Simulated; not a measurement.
# H_C (0) in a 54-atom cell of SiC (F-43m)

Aim: the structure, spin and electronic states of H_C in SiC (F-43m) with charge 0. The model is a cell of 54 host atoms with 1 C taken out and 1 H put in.

Calculated with an electronic-structure code; plane-wave PAW DFT, r2SCAN; relaxation and single points of a defect supercell.

**1. The starting structure**

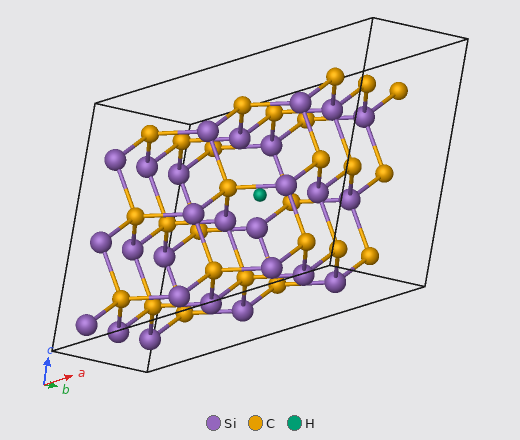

Start, viewed slightly off an axis; silicon purple, carbon orange, hydrogen teal.

The cell holds 54 atoms: 27 Si, 26 C and 1 H. Cell: a = 9.242 Å, b = 9.242 Å, c = 9.242 Å, α = 60.0°, β = 60.0°, γ = 60.0°. It derives from SiC (space group F-43m). Nearest the centre at fractional (0.417, 0.417, 0.417): H28 at 0.00 Å, Si45 at 1.89 Å, Si33 at 1.89 Å, Si29 at 1.89 Å, Si27 at 1.89 Å, C34 at 3.08 Å, C30 at 3.08 Å, C46 at 3.08 Å.

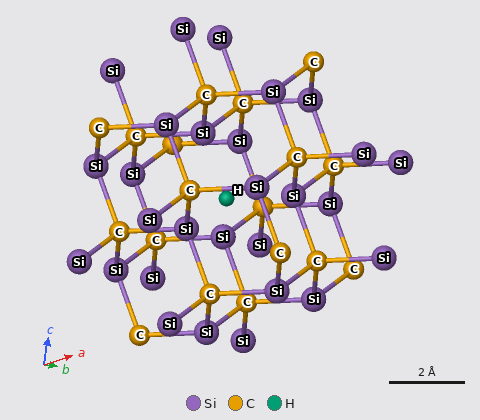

The atoms within 5 Å of the centre.

Screening for the image-charge correction: ε∞ = 7.01, ε0 = 10.34, computed on the host (DFPT, PBEsol, on the LDA cell), and a cell off the functional's own equilibrium shifts the ionic part.

The cell's shortest repeat is 9.2 Å.

Spin is on, and the cell's moment is fixed at 1 μB.

**2. Geometry, r2SCAN**

Each atom starts 0.05 Å or so off its site in a random direction: a symmetric start keeps its symmetry, and would miss off-centre moves and Jahn–Teller distortions. Forces are taken on a 2×2×2 shifted mesh. The electron count is odd, so at least one spin is unpaired; this run locks the moment at 1 μB.

q0_M1.relax/input.yaml

```yaml
crystal:
  lattice:
    - [0.0, 6.53484224, 6.53484224]
    - [6.53484224, 0.0, 6.53484224]
    - [6.53484224, 6.53484224, 0.0]
  atoms:
    - { symbol: Si, position: [0.0, 0.0, 0.0] }
    - { symbol: C, position: [0.08333333, 0.08333333, 0.08333333] }
    - { symbol: Si, position: [0.0, 0.0, 0.33333333] }
    - { symbol: C, position: [0.08333333, 0.08333333, 0.41666667] }
    - { symbol: Si, position: [0.0, 0.0, 0.66666667] }
    - { symbol: C, position: [0.08333333, 0.08333333, 0.75] }
    - { symbol: Si, position: [0.0, 0.33333333, 0.0] }
    - { symbol: C, position: [0.08333333, 0.41666667, 0.08333333] }
    - { symbol: Si, position: [0.0, 0.33333333, 0.33333333] }
    - { symbol: C, position: [0.08333333, 0.41666667, 0.41666667] }
    - { symbol: Si, position: [0.0, 0.33333333, 0.66666667] }
    - { symbol: C, position: [0.08333333, 0.41666667, 0.75] }
    - { symbol: Si, position: [0.0, 0.66666667, 0.0] }
    - { symbol: C, position: [0.08333333, 0.75, 0.08333333] }
    - { symbol: Si, position: [0.0, 0.66666667, 0.33333333] }
    - { symbol: C, position: [0.08333333, 0.75, 0.41666667] }
    - { symbol: Si, position: [0.0, 0.66666667, 0.66666667] }
    - { symbol: C, position: [0.08333333, 0.75, 0.75] }
    - { symbol: Si, position: [0.33333333, 0.0, 0.0] }
    - { symbol: C, position: [0.41666667, 0.08333333, 0.08333333] }
    - { symbol: Si, position: [0.33333333, 0.0, 0.33333333] }
    - { symbol: C, position: [0.41666667, 0.08333333, 0.41666667] }
    - { symbol: Si, position: [0.33333333, 0.0, 0.66666667] }
    - { symbol: C, position: [0.41666667, 0.08333333, 0.75] }
    - { symbol: Si, position: [0.33333333, 0.33333333, 0.0] }
    - { symbol: C, position: [0.41666667, 0.41666667, 0.08333333] }
    - { symbol: Si, position: [0.33333333, 0.33333333, 0.33333333] }
    - { symbol: H, position: [0.41666667, 0.41666667, 0.41666667] }
    - { symbol: Si, position: [0.33333333, 0.33333333, 0.66666667] }
    - { symbol: C, position: [0.41666667, 0.41666667, 0.75] }
    - { symbol: Si, position: [0.33333333, 0.66666667, 0.0] }
    - { symbol: C, position: [0.41666667, 0.75, 0.08333333] }
    - { symbol: Si, position: [0.33333333, 0.66666667, 0.33333333] }
    - { symbol: C, position: [0.41666667, 0.75, 0.41666667] }
    - { symbol: Si, position: [0.33333333, 0.66666667, 0.66666667] }
    - { symbol: C, position: [0.41666667, 0.75, 0.75] }
    - { symbol: Si, position: [0.66666667, 0.0, 0.0] }
    - { symbol: C, position: [0.75, 0.08333333, 0.08333333] }
    - { symbol: Si, position: [0.66666667, 0.0, 0.33333333] }
    - { symbol: C, position: [0.75, 0.08333333, 0.41666667] }
    - { symbol: Si, position: [0.66666667, 0.0, 0.66666667] }
    - { symbol: C, position: [0.75, 0.08333333, 0.75] }
    - { symbol: Si, position: [0.66666667, 0.33333333, 0.0] }
    - { symbol: C, position: [0.75, 0.41666667, 0.08333333] }
    - { symbol: Si, position: [0.66666667, 0.33333333, 0.33333333] }
    - { symbol: C, position: [0.75, 0.41666667, 0.41666667] }
    - { symbol: Si, position: [0.66666667, 0.33333333, 0.66666667] }
    - { symbol: C, position: [0.75, 0.41666667, 0.75] }
    - { symbol: Si, position: [0.66666667, 0.66666667, 0.0] }
    - { symbol: C, position: [0.75, 0.75, 0.08333333] }
    - { symbol: Si, position: [0.66666667, 0.66666667, 0.33333333] }
    - { symbol: C, position: [0.75, 0.75, 0.41666667] }
    - { symbol: Si, position: [0.66666667, 0.66666667, 0.66666667] }
    - { symbol: C, position: [0.75, 0.75, 0.75] }
  host:
    repeats: [3, 3, 3]
    atoms:
      - { symbol: Si, position: [0.0, 0.0, 0.0] }
      - { symbol: C, position: [0.25, 0.25, 0.25] }
basis:
  ecutwfc: 500
  xc_grid: 2
hamiltonian:
  xc: r2scan
kpoints:
  mp_grid: { grid: [2, 2, 2], shift: [0.5, 0.5, 0.5] }
magnetization:
  spin_polarized: true
  initial_magnetization: 1
  spin_locking: { lock_magnetization: hard }
scf:
  occupations: { method: fixed }
  max_iter: 80
output:
  forces: true
  charged_corrections:
    epsilon: 7.01
    static_epsilon: 10.34
    defect_position: [0.416667, 0.416667, 0.416667]
relax:
  f_tol: 0.02
  max_steps: 80
  random_displacement: { amplitude: 0.05, seed: 8310 }
checkpoint:
  write: "../q0_M1.relax.run"
  compress: false
  write_wavefunctions: true
  write_every: 100000
```

On the command line:

```console
dft run input.yaml --threads 4 --pin off --max-ram 7536MiB --backend cpu --events-out ev --progress --plain --runs-dir out
```

Numbers of over 12 decimals in the logs are rounded to 6 here.

Output:

```text
[... repeated set-up lines and file paths are left out, and long positions are rounded to six places ...]
Warning: This run holds its total moment fixed (magnetization.spin_locking.lock_magnetization: hard) and mixes its density by anderson or broyden (scf.mixing.algorithm, typed or taken by auto). [...]
Engine: dft, aarch64-unknown-linux-gnu
Pseudopotentials: kind: paw
Pseudopotential: Si, paw, valence charge 4, recommended cutoff 500 eV (meta_gga), Si.paw
Pseudopotential: C, paw, valence charge 4, recommended cutoff 500 eV (meta_gga), C.paw
Pseudopotential: H, paw, valence charge 1, recommended cutoff 500 eV (meta_gga), H.paw
Functional definition: r2SCAN
  parameter k0 = 0.174
  parameter k1 = 0.065
  parameter a1 = 4.9479
  exchange = r2scan_x(k0 = k0, k1 = k1, a1 = a1)
  correlation = r2scan_c
Crystal: 54 atoms, lattice volume = 558.130 Å³
Basis set: ecut = 500 eV, 14163 PW (Γ), exchange–correlation on 144×144×144 points (8 copies of the dense FFT grid, shifted against one another)
Bands: 161, of which v1, the nominal top of the filled ones, is band 107 counted from 1 (106 counted from 0)
Symmetry: 1 space group operations
k-points: 4 of 8 (time reversal used)
Non-local potential: Si, projectors of the file, l = 0: 2, l = 1: 2, l = 2: 2
Non-local potential: C, projectors of the file, l = 0: 2, l = 1: 2, l = 2: 1
Non-local potential: H, projectors of the file, l = 0: 2, l = 1: 1
PAW form: soft (Blöchl's): semilocal exchange-correlation on the pseudo side does not see the compensation charge
PAW frozen core: Si, regenerated for the run's functional (the file was generated under x = pbe(κ = 0.804, μ = 0.219515), c = pbe(β = 0.066725))
PAW frozen core: C, regenerated for the run's functional (the file was generated under x = pbe(κ = 0.804, μ = 0.219515), c = pbe(β = 0.066725))
PAW one-centre angular grid: Si, 302 points (default); XC on 160 Gauss nodes
PAW one-centre angular grid: C, 302 points (default); XC on 239 of its mesh's 2573 points in the sphere
PAW one-centre angular grid: H, 302 points (default); XC on 160 Gauss nodes
Initial density: superposition of atomic densities (chi_scale 0.1, normalization cell)
Starting moments: Σ|m| = 1 μB on 54 of 54 sites
Initial wavefunctions: pseudopotential atomic-orbital guess
Functional: x = r2scan, c = r2scan; τ floored in thin density (d = 2e-4 eV/Å³)
SCF iter   1: F=—  HF=-23857.547756 eV  |F-HF|=—  |Δ(HF+E_count)|=         —  Δρ=7.22e-2 (↑7.13e-2 ↓7.22e-2)  dr2=1.45e2  dr2_τ=3.87e0  dr2_m=2.01e-2  M=1.000 μB ∫|m|=1.000 μB  β_m=1.20  ethr=3.10e-3  ⟨swp⟩=4.2  Hψ=4482  notcnv=0  defer=414
preconditioner: auto → Resta (q_TF=auto, 2.324 Å⁻¹)  ε∞=3.9  [insulator: Δε(μ)=0.024 eV  Ē_g=13.543 eV  n_scr=112 (ndim 8)  ℏωp=22.9 eV  f_vac=0.000  ε∞_Penn≈3.9]
spin=Collinear: Resta preconditioning applied to the charge; magnetization (m = ρ↑ − ρ↓) channel mixes plain (no charge-response kernel on spin).
SCF iter   2: F=—  HF=-23830.810220 eV  |F-HF|=—  |Δ(HF+E_count)|=    2.67e1  Δρ=4.15e-2 (↑4.15e-2 ↓4.13e-2)  dr2=4.67e1  dr2_τ=3.24e-1  dr2_m=4.23e-3  M=1.000 μB ∫|m|=1.054 μB  β_m=1.20  ethr=3.10e-3  ⟨swp⟩=3.0  Hψ=2256  notcnv=0  defer=418  κ⁻¹=1.0e0(r=1)
SCF iter   3: F=—  HF=-23822.032369 eV  |F-HF|=—  |Δ(HF+E_count)|=    8.78e0  Δρ=1.57e-2 (↑1.57e-2 ↓1.57e-2)  dr2=4.09e0  dr2_τ=1.61e-2  dr2_m=8.45e-4  M=1.000 μB ∫|m|=1.230 μB  β_m=1.20  ethr=3.10e-3  ⟨swp⟩=3.0  Hψ=2247  notcnv=0  defer=418  κ⁻¹=7.3e-2(r=2)
SCF iter   4: F=—  HF=-23822.384787 eV  |F-HF|=—  |Δ(HF+E_count)|=   3.52e-1  Δρ=1.04e-2 (↑1.04e-2 ↓1.04e-2)  dr2=1.43e0  dr2_τ=7.57e-3  dr2_m=8.97e-4  M=1.000 μB ∫|m|=1.331 μB  β_m=1.20  ethr=1.92e-3  ⟨swp⟩=3.0  Hψ=1994  notcnv=0  defer=416  κ⁻¹=3.5e-3(r=3)
SCF iter   5: F=—  HF=-23822.652915 eV  |F-HF|=—  |Δ(HF+E_count)|=   2.68e-1  Δρ=1.38e-3 (↑1.38e-3 ↓1.22e-3)  dr2=4.06e-2  dr2_τ=3.79e-4  dr2_m=5.51e-4  M=1.000 μB ∫|m|=1.599 μB  β_m=1.20  ethr=6.73e-4  ⟨swp⟩=2.8  Hψ=1579  notcnv=0  defer=420  κ⁻¹=9.0e-5(r=4)
SCF iter   6: F=—  HF=-23822.654135 eV  |F-HF|=—  |Δ(HF+E_count)|=   1.22e-3  Δρ=8.01e-4 (↑8.01e-4 ↓7.54e-4)  dr2=1.26e-2  dr2_τ=9.44e-5  dr2_m=1.36e-4  M=1.000 μB ∫|m|=1.627 μB  β_m=1.20  ethr=1.91e-5  ⟨swp⟩=3.0  Hψ=1803  notcnv=0  defer=420  κ⁻¹=7.1e-5(r=5)
SCF iter   7: F=—  HF=-23822.657631 eV  |F-HF|=—  |Δ(HF+E_count)|=   3.50e-3  Δρ=3.95e-4 (↑3.95e-4 ↓3.84e-4)  dr2=2.08e-3  dr2_τ=1.23e-5  dr2_m=4.28e-5  M=1.000 μB ∫|m|=1.688 μB  β_m=1.20  ethr=5.90e-6  ⟨swp⟩=3.0  Hψ=1830  notcnv=0  defer=420  κ⁻¹=6.9e-6(r=6)
SCF iter   8: F=—  HF=-23822.658285 eV  |F-HF|=—  |Δ(HF+E_count)|=   6.55e-4  Δρ=2.18e-4 (↑2.18e-4 ↓2.11e-4)  dr2=7.21e-4  dr2_τ=2.93e-6  dr2_m=1.98e-5  M=1.000 μB ∫|m|=1.719 μB  β_m=1.20  ethr=9.76e-7  ⟨swp⟩=3.0  Hψ=1855  notcnv=0  defer=420  κ⁻¹=3.3e-6(r=7)
SCF iter   9: F=—  HF=-23822.658854 eV  |F-HF|=—  |Δ(HF+E_count)|=   5.69e-4  Δρ=6.93e-5 (↑6.93e-5 ↓5.71e-5)  dr2=6.46e-5  dr2_τ=3.04e-7  dr2_m=4.54e-6  M=1.000 μB ∫|m|=1.758 μB  β_m=1.20  ethr=3.38e-7  ⟨swp⟩=3.0  Hψ=2481  notcnv=0  defer=420  κ⁻¹=4.3e-7(r=8)
SCF iter  10: F=—  HF=-23822.658895 eV  |F-HF|=—  |Δ(HF+E_count)|=   4.07e-5  Δρ=4.09e-5 (↑4.09e-5 ↓3.73e-5)  dr2=2.45e-5  dr2_τ=1.03e-7  dr2_m=8.39e-7  M=1.000 μB ∫|m|=1.763 μB  β_m=1.20  ethr=3.03e-8  ⟨swp⟩=3.0  Hψ=2402  notcnv=0  defer=420  κ⁻¹=2.9e-7(r=8)
SCF iter  11: F=—  HF=-23822.658905 eV  |F-HF|=—  |Δ(HF+E_count)|=   9.98e-6  Δρ=2.09e-5 (↑2.09e-5 ↓2.01e-5)  dr2=6.33e-6  dr2_τ=2.31e-8  dr2_m=2.85e-7  M=1.000 μB ∫|m|=1.766 μB  β_m=1.20  ethr=4.69e-9  ⟨swp⟩=5.0  Hψ=4348  notcnv=0  κ⁻¹=9.7e-7(r=8)
SCF iter  12: F=—  HF=-23822.658912 eV  |F-HF|=—  |Δ(HF+E_count)|=   6.55e-6  Δρ=8.84e-6 (↑8.84e-6 ↓8.23e-6)  dr2=1.12e-6  dr2_τ=5.95e-9  dr2_m=6.48e-8  M=1.000 μB ∫|m|=1.770 μB  β_m=1.20  ethr=2.97e-9  ⟨swp⟩=4.4  Hψ=3671  notcnv=0  κ⁻¹=3.8e-7(r=8)
SCF iter  13: F=-23822.658913 eV  HF=-23822.658913 eV  |F-HF|=1.68e-7  |Δ(HF+E_count)|=   1.22e-6  Δρ=4.17e-6 (↑4.17e-6 ↓3.95e-6)  dr2=2.53e-7  dr2_τ=1.38e-9  dr2_m=1.95e-8  M=1.000 μB ∫|m|=1.771 μB  ethr=5.24e-10  ⟨swp⟩=4.0  Hψ=3628  notcnv=0
SCF 1 converged in 13 iterations: F = -23822.658913 eV  dr2 = 2.53e-7
  greatest PAW one-centre occupation: 0.669 electrons in one spin orbital (limit 2), on the C atom at site 25 (counted from 0), in its partial waves of l = 0
relax step   1: F+E_penalty+E_count = -23822.65891269 eV  Δ(F+E_penalty+E_count) = +0.000e0 eV  max|allowed force component| = 1.892e0 eV/Å  Δτ_max = 0.0000 Å  (13 SCF iters, dr2 threshold 1.00e-5 eV, accepted)
[... the SCF cycles and remarks between the steps are left out from here to the last step ...]
[...]
relax step  11: F+E_penalty+E_count = -23825.31553131 eV  Δ(F+E_penalty+E_count) = -6.417e-4 eV  max|allowed force component| = 1.244e-1 eV/Å  Δτ_max = 0.0453 Å  (8 SCF iters, dr2 threshold 9.30e-7 eV, accepted)
relax step  12: F+E_penalty+E_count = -23825.31958146 eV  Δ(F+E_penalty+E_count) = -4.050e-3 eV  max|allowed force component| = 3.025e-2 eV/Å  Δτ_max = 0.0153 Å  (8 SCF iters, dr2 threshold 9.66e-7 eV, accepted)
SCF iter   1: F=—  HF=-23825.320114 eV  |F-HF|=—  |Δ(HF+E_count)|=         —  Δρ=1.69e-4 (↑1.59e-4 ↓1.69e-4)  dr2=6.75e-4  dr2_τ=7.52e-5  dr2_m=1.56e-6  M=1.000 μB ∫|m|=1.118 μB  β_m=1.20  ethr=2.76e-6  ⟨swp⟩=4.8  Hψ=2436  notcnv=0  defer=420
SCF iter   2: F=—  HF=-23825.320108 eV  |F-HF|=—  |Δ(HF+E_count)|=   5.99e-6  Δρ=1.18e-4 (↑1.17e-4 ↓1.18e-4)  dr2=3.04e-4  dr2_τ=5.15e-7  dr2_m=1.32e-7  M=1.000 μB ∫|m|=1.118 μB  β_m=1.20  ethr=3.17e-7  ⟨swp⟩=2.0  Hψ=1996  notcnv=0  defer=406  κ⁻¹=1.0e0(r=1)
SCF iter   3: F=—  HF=-23825.320070 eV  |F-HF|=—  |Δ(HF+E_count)|=   3.77e-5  Δρ=5.51e-5 (↑5.51e-5 ↓5.47e-5)  dr2=5.16e-5  dr2_τ=1.39e-7  dr2_m=4.18e-8  M=1.000 μB ∫|m|=1.119 μB  β_m=1.20  ethr=1.43e-7  ⟨swp⟩=2.0  Hψ=1549  notcnv=0  defer=383  κ⁻¹=1.7e-1(r=2)
SCF iter   4: F=—  HF=-23825.319819 eV  |F-HF|=—  |Δ(HF+E_count)|=   2.52e-4  Δρ=2.01e-5 (↑2.00e-5 ↓2.01e-5)  dr2=8.01e-6  dr2_τ=1.78e-8  dr2_m=1.41e-8  M=1.000 μB ∫|m|=1.118 μB  β_m=1.20  ethr=2.42e-8  ⟨swp⟩=2.0  Hψ=1549  notcnv=0  defer=383  κ⁻¹=5.8e-3(r=3)
SCF iter   5: F=—  HF=-23825.319819 eV  |F-HF|=—  |Δ(HF+E_count)|=   3.10e-7  Δρ=5.37e-6 (↑5.04e-6 ↓5.37e-6)  dr2=4.42e-7  dr2_τ=2.33e-9  dr2_m=1.35e-8  M=1.000 μB ∫|m|=1.118 μB  β_m=1.20  ethr=3.76e-9  ⟨swp⟩=2.0  Hψ=1549  notcnv=0  defer=383  κ⁻¹=4.5e-4(r=4)
SCF iter   6: F=—  HF=-23825.319819 eV  |F-HF|=—  |Δ(HF+E_count)|=   1.62e-7  Δρ=3.02e-6 (↑2.84e-6 ↓3.02e-6)  dr2=1.39e-7  dr2_τ=8.04e-10  dr2_m=1.27e-9  M=1.000 μB ∫|m|=1.118 μB  β_m=1.20  ethr=4.69e-11  ⟨swp⟩=4.0  Hψ=3668  notcnv=0  κ⁻¹=2.6e-4(r=5)
SCF iter   7: F=—  HF=-23825.319819 eV  |F-HF|=—  |Δ(HF+E_count)|=   3.93e-8  Δρ=1.22e-6 (↑1.22e-6 ↓1.09e-6)  dr2=1.81e-8  dr2_τ=1.61e-10  dr2_m=7.90e-10  M=1.000 μB ∫|m|=1.118 μB  β_m=1.20  ethr=4.69e-11  ⟨swp⟩=4.0  Hψ=3585  notcnv=0  κ⁻¹=5.0e-5(r=6)
SCF iter   8: F=-23825.319819 eV  HF=-23825.319819 eV  |F-HF|=2.47e-9  |Δ(HF+E_count)|=   1.54e-8  Δρ=5.63e-7 (↑5.61e-7 ↓5.63e-7)  dr2=4.68e-9  dr2_τ=3.98e-11  dr2_m=3.95e-11  M=1.000 μB ∫|m|=1.118 μB  ethr=8.50e-12  ⟨swp⟩=3.5  Hψ=2820  notcnv=0
SCF 13 converged in 8 iterations: F = -23825.319819 eV  dr2 = 4.68e-9
relax step  13: F+E_penalty+E_count = -23825.31981912 eV  Δ(F+E_penalty+E_count) = -2.377e-4 eV  max|allowed force component| = 1.658e-2 eV/Å  Δτ_max = 0.0106 Å  (8 SCF iters, accepted)
NSCF: frozen V_eff on 4 k-points
the band table was solved once a step of the walk had ended and its energy, with any forces and stress, was formed, with the checks that follow a solve (7471 applications of the Hamiltonian). They found nothing against the state; [...]
iter 1 solved again at ethr=2.20e-12 eV; its pass at ethr=3.10e-3 eV (dr2=4.69e-9 eV) is discarded
SCF iter   1: F=—  HF=-23825.319819 eV  |F-HF|=—  |Δ(HF+E_count)|=         —  Δρ=5.63e-7 (↑5.61e-7 ↓5.63e-7)  dr2=4.67e-9  dr2_τ=3.98e-11  dr2_m=3.99e-11  M=1.000 μB ∫|m|=1.118 μB  β_m=1.20  ethr=2.20e-12  ⟨swp⟩=2.4  Hψ=4453  notcnv=0
SCF iter   2: F=-23825.319819 eV  HF=-23825.319819 eV  |F-HF|=1.62e-9  |Δ(HF+E_count)|=   1.50e-9  Δρ=4.17e-7 (↑4.17e-7 ↓4.11e-7)  dr2=2.53e-9  dr2_τ=1.84e-11  dr2_m=2.59e-12  M=1.000 μB ∫|m|=1.118 μB  ethr=2.19e-12  ⟨swp⟩=2.0  Hψ=2070  notcnv=0
SCF 14 converged in 2 iterations: F = -23825.319819 eV  dr2 = 2.53e-9
NSCF: frozen V_eff on 4 k-points
the band table was solved once a step of the walk had ended and its energy, with any forces and stress, was formed, with the checks that follow a solve (4634 applications of the Hamiltonian). They found nothing against the state; [...]
SCF converged after 2 iterations
Stability not checked: this state was not tested for a lower state beside it, because the mixer in use, unlike msr1, does not test its closes by its own steps (another_mixer; see scf.mixing.algorithm and scf.lower_state_search)
Magnetization: 1.0000 μB (107.0000 up, 106.0000 down)
Absolute magnetization: 1.1206 μB (∫|ρ↑−ρ↓|, with the PAW one-centre terms)
Spin contamination: 0.0090 ħ² per cell (⟨S²⟩ above its minimum at these occupations)
Per-site moments (μB) at R_I (Å): [(0.00013596, 0.777872), (0.00023446, 0.774875), (0.00335389, 0.771799), [... 51 left out ...]
Free energy (F): -23825.319819 eV
Harris-Foulkes:  -23825.319819 eV  (|F-HF|=1.62e-9)
Internal energy: -23825.319819 eV  (E = F + TS)
E sigma→0 (E₀):  -23825.319819 eV
Fermi energy:    11.008526 (↑ 11.008526, ↓ 9.802339) eV
--- Per-component energies (eV) ---
  E_band       = 661.046501
  E_kinetic    = 3591.731349
  E_local      = -2809.174640  (includes V_loc(G=0)·N_el)
  E_nonlocal   = 1336.583174
  E_hartree    = 890.794362
  E_xc         = -2695.513717
  E_vxc        = -3147.173351  (∫ρ·V_xc dr)
  E_paw        = -16647.063979  (= ΣΔE_a)
  E_vpaw       = -240.222426  (= ΣTr[D̂ρ^β])
  E_aug_tail   = -0.000258  (compensation charges beyond the density's cutoff)
  E_vtau       = 147.714001  (kinetic-family band-sum trace: ∫τ·v_τ [+ j·A + Jᵃ·Aᵃ] dr)
  E_ewald      = -7489.968302
  E_core_change = -2.707808  (= ΣΔE_core)
  E_smearing   = -0.000000  (= −TS)
  E_closure    = -0.000000  (closes the sum)
  Σ components = -23825.319819   (vs F -23825.319819, Δ=0.00e0)
--- Forces (eV/Å), atoms counted from 1 ---
  atom   1  Si     0.00249045    -0.00083532    -0.00285355
  atom   2  C      0.00015433     0.00128182    -0.00103766
  [... 24 atoms left out ...]
  atom  27  Si    -0.00696236    -0.01290717    -0.01254442
  atom  28  H     -0.01660874     0.00126839     0.00683636
  atom  29  Si     0.01485846     0.00422628     0.00514226
  atom  30  C      0.00490093     0.00793024    -0.00113162
  [... 2 atoms left out ...]
  atom  33  Si     0.00249588     0.00173724     0.00444099
  atom  34  C      0.00151069    -0.00180554     0.00582959
  [... 5 atoms left out ...]
  atom  40  C      0.00057480    -0.00359690     0.00173333
  [... 3 atoms left out ...]
  atom  44  C      0.00276824    -0.00133858    -0.00848864
  atom  45  Si    -0.00080413     0.01021059     0.00598104
  atom  46  C     -0.00214981     0.00349784     0.00590210
  [... 8 atoms left out ...]
  max |Σ_I F_I| component: 2.94e-3 eV/Å
--- Band table (eV; the first three rows and the last of 8) ---
  k-point 0 ↑: bands = ["-6.7776", "-5.6908", "-5.0407", "-5.0197", [... 153 left out ...] "17.7938", "17.8642", "18.0479", "18.2462"]
  k-point 1 ↑: bands = ["-6.4086", "-6.0544", "-5.6754", "-5.3628", [... 153 left out ...] "17.7881", "17.8480", "17.9541", "17.9952"]
  [... further k-points left out ...]
--- Relaxed structure (13 steps of the walk, 13 accepted, 0 SCFs on fresh bases) ---
  F+E_penalty+E_count = -23825.31981912 eV   max|allowed force component| = 1.658e-2 eV/Å
  atoms:
    - { symbol: Si, position: [-0.001039, 0.000910, 0.000974] }
    - { symbol: C, position: [0.083417, 0.083631, 0.083702] }
    [... 24 atoms left out ...]
    - { symbol: Si, position: [0.332397, 0.326843, 0.326940] }
    - { symbol: H, position: [0.490430, 0.342427, 0.342727] }
    - { symbol: Si, position: [0.326399, 0.356127, 0.657262] }
    - { symbol: C, position: [0.414834, 0.421957, 0.751093] }
    [... 2 atoms left out ...]
    - { symbol: Si, position: [0.326377, 0.657247, 0.356278] }
    - { symbol: C, position: [0.414834, 0.751081, 0.422046] }
    [... 5 atoms left out ...]
    - { symbol: C, position: [0.753396, 0.079412, 0.417512] }
    [... 3 atoms left out ...]
    - { symbol: C, position: [0.753453, 0.417437, 0.079437] }
    - { symbol: Si, position: [0.679878, 0.326957, 0.326964] }
    - { symbol: C, position: [0.749340, 0.417064, 0.417138] }
    [... 8 atoms left out ...]
```

Wall time 12 min (4 threads of Arm Neoverse V1, shared host); peak memory 3.3 GiB; 47 min of CPU time.

(Continued in part 2 of 2.)

[Logs are printed without paths, hosts, clocks, repeated set-up lines and the standing remarks that a program may print on its own settings, such as how far it seeks lower states.]

[Hosts, paths, dates, database ids (printed as entryN), source tags and the programs' standing remarks are cut or masked in the printed files.]

[A defect's name tells the site on which it was built; relaxed atoms can leave that site.]

[For some hosts the program warned that the k-mesh of the response run may be too coarse for force constants and the static dielectric constant; such warnings are not shown here.]
